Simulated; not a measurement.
## Single-point calculation, with input and output: GaP

The run: single-point calculation of GaP (slab, 12 atoms in the cell). Method and program: DFT, PBEsol, dispersion d3bjatm, plane waves, PAW, no spin polarisation.

The structure derives from a Materials Project entry. Figures and captions count atoms from 1; the log counts them from 0 in places.

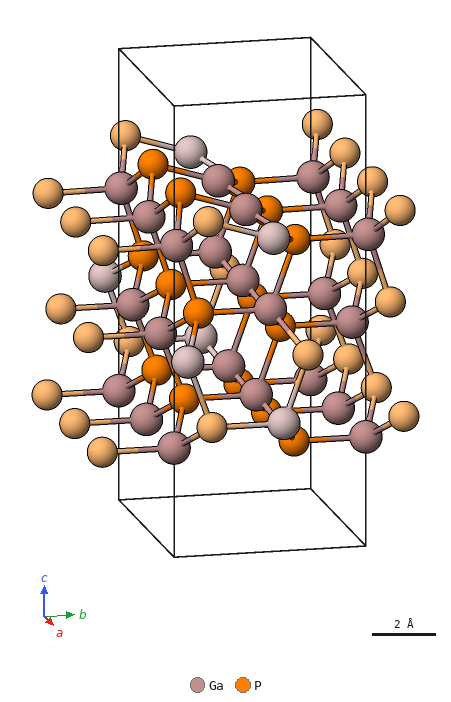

The structure as given in the input (ball-and-stick view of the 2 × 1 repeat of the cell, with the vacuum cut short, seen slightly off an axis; neighbours outside the cell are drawn fainter). An atom can appear more than once, as a periodic image. Near neighbours in the periodic cell (some may lie outside the picture): Ga has 3 P at 2.25 to 2.36 Å; P has 3 Ga at 2.25 to 2.36 Å; Ga has 4 P at 2.34 to 2.41 Å; P has 4 Ga at 2.32 to 2.41 Å.

Input:
```yaml
crystal:
  lattice:
    - [3.8327800494, 0.0, 0.0]
    - [0.0, 6.3185017426, 0.0]
    - [0.0, 0.0, 24.7449980764]
  atoms:
    - { symbol: Ga, position: [0.0, 0.9999378084, 0.3435037648] }
    - { symbol: P, position: [0.0, 0.6260621916, 0.3435037648] }
    - { symbol: Ga, position: [0.5, 0.4999378084, 0.3882169749] }
    - { symbol: P, position: [0.5, 0.1260621916, 0.3882169749] }
    - { symbol: Ga, position: [0.5, 0.9999378084, 0.477643395] }
    - { symbol: P, position: [0.5, 0.6260621916, 0.477643395] }
    - { symbol: Ga, position: [0.0, 0.502365132, 0.5216094938] }
    - { symbol: P, position: [0.0, 0.1273489112, 0.5218379321] }
    - { symbol: Ga, position: [0.0, 1.0121440237, 0.6139238809] }
    - { symbol: P, position: [0.0, 0.6313515802, 0.6127598696] }
    - { symbol: Ga, position: [0.5, 0.4465066538, 0.6364834465] }
    - { symbol: P, position: [0.5, 0.1065515455, 0.663579013] }
basis:
  ecutwfc: 420
kpoints:
  mp_grid: { grid: [7, 4, 1] }
hamiltonian:
  xc: pbesol
  dispersion: d3bjatm
scf:
  occupations: { method: gaussian, width: 0.05 }
  initial_density: { chi_scale: 0.0 }
output:
  forces: true
  eigenvalues: true
efield:
  axis: 3
  dipole_correction: true
  ramp_width: 0.04
```

Run on 2 threads of Intel Xeon @ 2.70GHz, 189 GiB of memory available, shared host.

Launch command:
```bash
dft run input.yaml --threads 2 --pin off --max-ram 5120MiB --backend cpu --events-out ev --progress --plain --runs-dir out
```

Log:
```
Engine: dft, x86_64-unknown-linux-gnu
Pseudopotentials: kind: paw
Pseudopotential: Ga, paw, valence charge 13, recommended cutoff 420 eV (normal), Ga.paw
Pseudopotential: P, paw, valence charge 5, recommended cutoff 420 eV (normal), P.paw
Functional definition: PBEsol
  exchange = pbesol_x
  correlation = pbesol_c
Crystal: 12 atoms, lattice volume = 599.260 Å³
Basis set: ecut = 420 eV, 11803 PW (Γ), exchange–correlation on 54×90×360 points (8 copies of the dense FFT grid, shifted against one another)
Bands: 66, of which v1, the nominal top of the filled ones, is band 54 counted from 1 (53 counted from 0)
Symmetry: 2 space group operations
Space group: Pm (ITA 6), of the structure as read, at distance tolerance 8.4e-5 Å
k-points: 12 of 28 (time reversal used)
Non-local potential: Ga, projectors of the file, l = 0: 2, l = 1: 2, l = 2: 3, l = 3: 1
Non-local potential: P, projectors of the file, l = 0: 2, l = 1: 2, l = 2: 2
PAW form: soft (Blöchl's): semilocal exchange-correlation on the pseudo side does not see the compensation charge
PAW frozen core: Ga, regenerated for the run's functional, and the local potential with it (the file was generated under x = pbe(κ = 0.804, μ = 0.2195149727645171), c = pbe(β = 0.06672455060314922))
PAW frozen core: P, regenerated for the run's functional, and the local potential with it (the file was generated under x = pbe(κ = 0.804, μ = 0.2195149727645171), c = pbe(β = 0.06672455060314922))
PAW one-centre angular grid: Ga, 590 points (default); XC on 64 Gauss nodes
PAW one-centre angular grid: P, 110 points (default); XC on 64 Gauss nodes
Initial density: superposition of atomic densities (chi_scale 0, normalization cell)
Initial wavefunctions: pseudopotential atomic-orbital guess
Functional: x = pbesol(κ = 0.804, μ = 0.12345679012345678), c = pbesol(β = 0.046)
SCF iter   1: F=—  HF=-26906.032832 eV  |F-HF|=—  |Δ(HF+E_count)|=         —  Δρ=2.91e-2  dr2=7.94e0  ethr=3.10e-3  p=-0.001 e·Å  D=-1.76e-4 V/Å  ΔV_dip=0.00 eV  dr2_dipole=2.46e-2  V_vac-E_F(+/−)=6.19/6.19 eV  ⟨swp⟩=9.2  Hψ=3996  notcnv=0  defer=6
efield: sawtooth ramp at fractional position 0.9835 (placed from the atoms, in the widest stretch of the axis that holds none; the zero of the levels goes with the place), width 0.0400; the density the first Hamiltonian is built on has a dipole p = -0.001 e·Å; the dipole correction subtracts the counter field D = -1.76e-4 V/Å, which shifts the + side's vacuum level by +0.00 eV against the − side's; the planar-averaged density in the ramp window peaks in size at 3.4e-6 e/Å³
preconditioner: auto → Resta (q_TF=auto, 2.050 Å⁻¹)  ε∞=2.4  [insulator: Δε(μ)=1.565 eV  Ē_g=13.103 eV  σ=0.050 eV  W_gap=1.00  n_scr=90 (ndim 8)  ℏωp=15.8 eV  f_vac=0.544  D(μ)=0.00/eV (n_scr^D=0)  ε∞_Penn≈2.4  vacuum switching on, ρ_ref=1.2e-2 e/Å³]
SCF iter   2: F=—  HF=-26903.924749 eV  |F-HF|=—  |Δ(HF+E_count)|=    2.11e0  Δρ=1.34e-2  dr2=9.03e-1  ethr=3.10e-3  p=-0.099 e·Å  D=-2.99e-2 V/Å  ΔV_dip=0.74 eV  dr2_dipole=5.25e-2  V_vac-E_F(+/−)=5.78/5.04 eV  ⟨swp⟩=3.4  Hψ=1707  notcnv=0  defer=76
SCF iter   3: F=—  HF=-26903.789117 eV  |F-HF|=—  |Δ(HF+E_count)|=   1.36e-1  Δρ=5.74e-3  dr2=4.49e-1  ethr=8.36e-4  p=0.062 e·Å  D=1.87e-2 V/Å  ΔV_dip=-0.46 eV  dr2_dipole=1.60e-1  V_vac-E_F(+/−)=4.58/5.04 eV  ⟨swp⟩=4.1  Hψ=1675  notcnv=0  defer=75
SCF iter   4: F=—  HF=-26903.773645 eV  |F-HF|=—  |Δ(HF+E_count)|=   1.55e-2  Δρ=2.88e-3  dr2=4.40e-1  ethr=4.16e-4  p=-0.130 e·Å  D=-3.93e-2 V/Å  ΔV_dip=0.97 eV  dr2_dipole=2.30e-1  V_vac-E_F(+/−)=5.48/4.50 eV  ⟨swp⟩=4.2  Hψ=1322  notcnv=0  defer=73
SCF iter   5: F=—  HF=-26903.723554 eV  |F-HF|=—  |Δ(HF+E_count)|=   5.01e-2  Δρ=1.41e-3  dr2=2.40e-2  ethr=4.07e-4  p=-0.048 e·Å  D=-1.44e-2 V/Å  ΔV_dip=0.36 eV  dr2_dipole=8.57e-3  V_vac-E_F(+/−)=5.03/4.68 eV  ⟨swp⟩=3.4  Hψ=940  notcnv=0  defer=76
SCF iter   6: F=—  HF=-26903.721552 eV  |F-HF|=—  |Δ(HF+E_count)|=   2.00e-3  Δρ=3.98e-4  dr2=1.80e-3  ethr=2.22e-5  p=-0.032 e·Å  D=-9.60e-3 V/Å  ΔV_dip=0.24 eV  dr2_dipole=4.84e-4  V_vac-E_F(+/−)=4.90/4.66 eV  ⟨swp⟩=2.3  Hψ=1467  notcnv=0  defer=76
SCF iter   7: F=—  HF=-26903.722084 eV  |F-HF|=—  |Δ(HF+E_count)|=   5.32e-4  Δρ=1.41e-4  dr2=2.07e-4  ethr=1.67e-6  p=-0.027 e·Å  D=-8.17e-3 V/Å  ΔV_dip=0.20 eV  dr2_dipole=2.48e-5  V_vac-E_F(+/−)=4.86/4.66 eV  ⟨swp⟩=2.0  Hψ=860  notcnv=0  defer=76
SCF iter   8: F=—  HF=-26903.722206 eV  |F-HF|=—  |Δ(HF+E_count)|=   1.23e-4  Δρ=3.94e-5  dr2=3.89e-5  ethr=1.91e-7  p=-0.026 e·Å  D=-7.84e-3 V/Å  ΔV_dip=0.19 eV  dr2_dipole=4.39e-7  V_vac-E_F(+/−)=4.85/4.65 eV  ⟨swp⟩=2.0  Hψ=1358  notcnv=0  defer=76
SCF iter   9: F=—  HF=-26903.722079 eV  |F-HF|=—  |Δ(HF+E_count)|=   1.27e-4  Δρ=2.15e-5  dr2=7.02e-6  ethr=3.60e-8  p=-0.026 e·Å  D=-7.76e-3 V/Å  ΔV_dip=0.19 eV  dr2_dipole=7.38e-9  V_vac-E_F(+/−)=4.84/4.65 eV  ⟨swp⟩=2.2  Hψ=914  notcnv=0  defer=76
SCF iter  10: F=—  HF=-26903.722080 eV  |F-HF|=—  |Δ(HF+E_count)|=   1.03e-6  Δρ=7.81e-6  dr2=5.77e-7  ethr=6.50e-9  p=-0.026 e·Å  D=-7.75e-3 V/Å  ΔV_dip=0.19 eV  dr2_dipole=5.08e-10  V_vac-E_F(+/−)=4.84/4.65 eV  ⟨swp⟩=2.2  Hψ=1007  notcnv=0  defer=76
SCF iter  11: F=—  HF=-26903.722080 eV  |F-HF|=—  |Δ(HF+E_count)|=   2.06e-7  Δρ=2.80e-6  dr2=1.25e-7  ethr=9.26e-11  p=-0.026 e·Å  D=-7.74e-3 V/Å  ΔV_dip=0.19 eV  dr2_dipole=2.21e-9  V_vac-E_F(+/−)=4.84/4.65 eV  ⟨swp⟩=16.9  Hψ=4899  notcnv=0
SCF iter  12: F=-26903.722080 eV  HF=-26903.722080 eV  |F-HF|=1.10e-8  |Δ(HF+E_count)|=   5.12e-9  Δρ=9.71e-7  dr2=1.31e-8  ethr=9.26e-11  p=-0.026 e·Å  D=-7.75e-3 V/Å  ΔV_dip=0.19 eV  dr2_dipole=4.19e-9  V_vac-E_F(+/−)=4.84/4.65 eV  ⟨swp⟩=5.0  Hψ=2884  notcnv=0
SCF 1 converged in 12 iterations: F = -26903.722080 eV  dr2 = 1.31e-8
  greatest PAW one-centre occupation: 0.995 electrons in one spin orbital (limit 2), on the Ga atom at site 10 (counted from 0), in its partial waves of l = 2
```

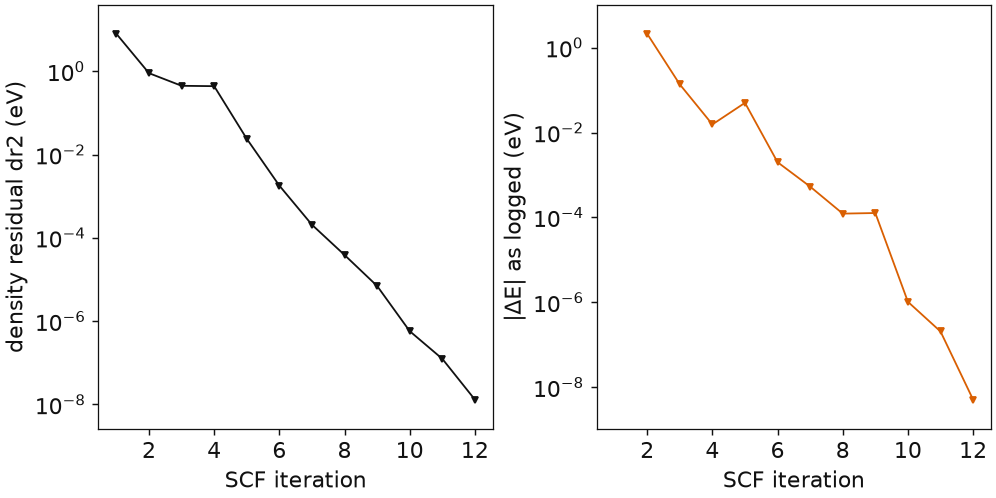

Convergence of the self-consistent field: density residual dr2 and size of the energy change against the SCF iteration. The residual falls at every step.

```
SCF converged after 12 iterations
Free energy (F): -26903.722080 eV
Harris-Foulkes:  -26903.722080 eV  (|F-HF|=1.10e-8)
Internal energy: -26903.722080 eV  (E = F + TS)
E sigma→0 (E₀):  -26903.722080 eV
Fermi energy:    0.150728 eV
Dipole field:    D = -0.007702 V/Å  (p = -0.025507 e·Å, saw-weighted, corrected)
Work function:   Φ+ = 4.8400 eV   Φ− = 4.6494 eV
Levels:          The Fermi level and band energies are counted from a zero that moves with the ramp; work functions are not
--- Per-component energies (eV) ---
  E_band       = -1132.610582
  E_kinetic    = 1111.113051
  E_local      = -81592.673779  (includes V_loc(G=0)·N_el)
  E_nonlocal   = 2758.918694
  E_hartree    = 39904.190101
  E_xc         = -774.442806
  E_vxc        = -709.004168  (∫ρ·V_xc dr)
  E_paw        = -15019.473386  (= ΣΔE_a)
  E_vpaw       = -2509.231667  (= ΣTr[D̂ρ^β])
  E_aug_tail   = -0.000668  (compensation charges beyond the density's cutoff)
  E_efield     = 0.000098  (sawtooth field / dipole correction)
  E_vefield    = -0.111641  (∫n·V_field dr)
  E_ewald      = 26705.644074
  E_disp       = -2.451903  (pairwise vdW)
  E_core_change = 5.454443  (= ΣΔE_core)
  E_smearing   = -0.000000  (= −TS)
  E_closure    = -0.000000  (closes the sum)
  Σ components = -26903.722080   (vs F -26903.722080, Δ=0.00e0)
--- Forces (eV/Å), atoms counted from 1 ---
  atom   1  Ga     0.00000000    -1.26575181     1.38716294
  atom   2  P      0.00000000     0.23443196    -0.31352222
  atom   3  Ga     0.00000000     0.68526772    -0.39110651
  atom   4  P      0.00000000     0.57648701    -0.87825228
  atom   5  Ga     0.00000000    -0.32274564     0.27750774
  atom   6  P      0.00000000     0.08052839     0.17920448
  atom   7  Ga     0.00000000     0.01108936    -0.01008058
  atom   8  P      0.00000000     0.00471816    -0.02519546
  atom   9  Ga     0.00000000    -0.00868935    -0.05563752
  atom  10  P      0.00000000    -0.00833178    -0.05257022
  atom  11  Ga     0.00000000    -0.00008004    -0.04884280
  atom  12  P      0.00000000     0.01309624    -0.06873701
  max |Σ_I F_I| component: 6.94e-5 eV/Å
--- Band table (eV; the first three rows and the last of 12) ---
  k-point 0: bands = ["-15.1771", "-15.0958", "-15.0627", "-15.0528", "-15.0439", "-15.0421", "-15.0231", "-14.9959", "-14.9598", "-14.9259", "-14.9235", "-14.8869", "-14.8294", "-14.8012", "-14.7843", "-14.7741", "-14.7696", "-14.7436", "-14.6980", "-14.6702", "-14.6606", "-14.6191", "-14.5817", "-14.5452", "-14.5236", "-14.4757", "-14.4473", "-14.3988", "-14.3481", "-14.3344", "-12.5539", "-11.8444", "-11.0085", "-10.4583", "-9.8880", "-9.4088", "-6.8970", "-6.6384", "-6.4883", "-4.8516", "-4.3776", "-3.7946", "-2.7599", "-2.7213", "-2.2098", "-1.9758", "-1.6129", "-1.6103", "-1.0963", "-1.0847", "-0.7436", "-0.5072", "-0.2715", "-0.0792", "0.7670", "1.2828", "1.6992", "1.8888", "2.4899", "2.7986", "3.1799", "3.2738", "3.7254", "3.9777", "4.0152", "4.3451"]
  k-point 1: bands = ["-15.1754", "-15.0958", "-15.0615", "-15.0529", "-15.0435", "-15.0421", "-15.0231", "-14.9949", "-14.9596", "-14.9257", "-14.9206", "-14.8852", "-14.8290", "-14.8067", "-14.7868", "-14.7695", "-14.7683", "-14.7443", "-14.6982", "-14.6714", "-14.6591", "-14.6210", "-14.5822", "-14.5456", "-14.5243", "-14.4758", "-14.4472", "-14.3990", "-14.3482", "-14.3346", "-12.3601", "-11.6862", "-10.9478", "-10.8790", "-10.2792", "-9.7082", "-6.5969", "-6.0181", "-5.8770", "-5.2205", "-3.9042", "-3.5479", "-3.1448", "-2.5918", "-2.1561", "-2.0790", "-1.6743", "-1.4966", "-1.3787", "-1.3753", "-1.0002", "-0.7713", "-0.4509", "-0.3329", "0.8980", "1.2620", "1.6550", "1.9751", "2.1535", "2.5744", "2.9928", "3.3854", "3.6656", "3.7050", "4.1329", "4.2541"]
  k-point 2: bands = ["-15.1737", "-15.0958", "-15.0602", "-15.0529", "-15.0432", "-15.0421", "-15.0231", "-14.9940", "-14.9594", "-14.9255", "-14.9178", "-14.8829", "-14.8286", "-14.8118", "-14.7893", "-14.7669", "-14.7658", "-14.7451", "-14.6984", "-14.6726", "-14.6572", "-14.6231", "-14.5828", "-14.5459", "-14.5249", "-14.4759", "-14.4470", "-14.3991", "-14.3483", "-14.3347", "-11.8624", "-11.7783", "-11.1743", "-11.0403", "-10.4588", "-10.1159", "-6.2731", "-5.9307", "-4.8761", "-4.4770", "-4.1713", "-4.1282", "-2.5207", "-2.3940", "-2.2935", "-2.2177", "-2.0955", "-1.9611", "-1.5628", "-1.4535", "-1.0863", "-0.9777", "-0.6875", "-0.5453", "0.7047", "1.2609", "1.8386", "2.1394", "2.3029", "2.5359", "2.8829", "3.0911", "3.3285", "3.7262", "3.9427", "4.2355"]
  k-point 11: bands = ["-15.1352", "-15.1219", "-15.1044", "-15.0501", "-15.0373", "-15.0254", "-15.0209", "-14.9982", "-14.9548", "-14.9330", "-14.9178", "-14.8901", "-14.8560", "-14.7928", "-14.7860", "-14.7604", "-14.7542", "-14.7389", "-14.6892", "-14.6816", "-14.6363", "-14.6300", "-14.5909", "-14.5407", "-14.5204", "-14.4568", "-14.4357", "-14.4150", "-14.3508", "-14.3329", "-10.6319", "-10.5756", "-10.2793", "-10.2174", "-9.7199", "-9.2856", "-6.8601", "-6.7314", "-6.6423", "-6.5627", "-6.2383", "-6.0101", "-3.4512", "-3.1600", "-2.7309", "-2.4586", "-2.3356", "-2.3146", "-2.2525", "-2.1662", "-1.9197", "-1.8625", "-1.5078", "-0.5864", "0.3844", "1.3726", "2.0044", "2.0494", "2.1859", "2.4687", "2.8690", "3.0749", "3.1959", "3.6699", "3.7202", "4.3552"]
```

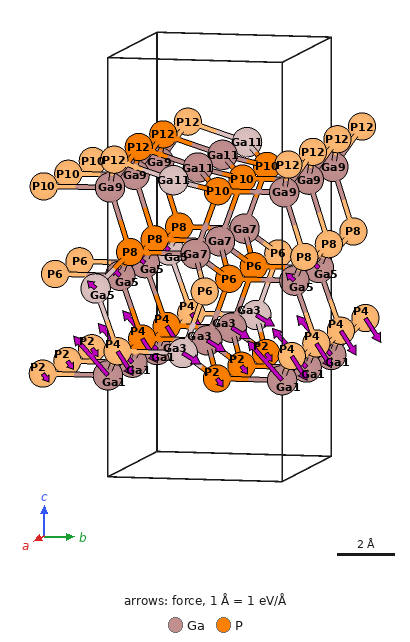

Forces on the atoms as pink arrows (ball-and-stick view of the 2 × 1 repeat of the cell, with the vacuum cut short, seen slightly off an axis; neighbours outside the cell are drawn fainter; atoms are numbered from 1 in the order of the input); the smallest are left out. The largest act on Ga1 (1.88 eV/Å); P4 (1.05 eV/Å); Ga3 (0.79 eV/Å). The geometry is not a stationary point of this energy.

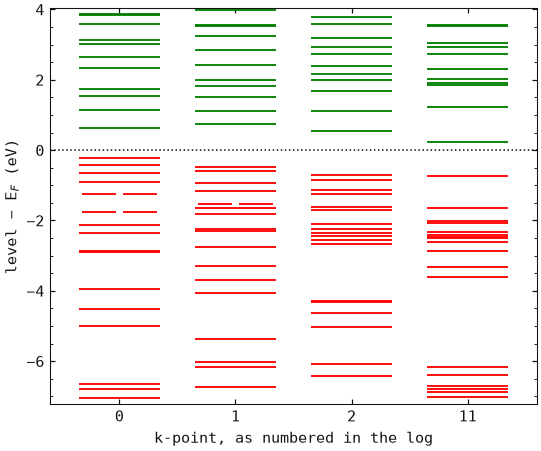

Kohn–Sham levels near the Fermi level (dotted) at the few k-points that the log prints; levels within 0.02 eV of each other stand side by side. Among these points the highest filled and lowest empty levels are 0.46 eV apart, which is the gap on the mesh.

Summary:

```tsv
quantity	value
outcome	converged
electrons treated	108
free energy	−26903.7221 eV
Fermi energy	0.151 eV
gap on the k-point mesh	0.46 eV
largest force (length of the vector)	1.878 eV/Å
wall time	45 s (CPU time 88 s)
peak memory	1 GiB
```

Notes:

Settings chosen away from the usual ones: hamiltonian.dispersion set to d3bjatm; scf.initial_density.chi_scale set to 0.0.
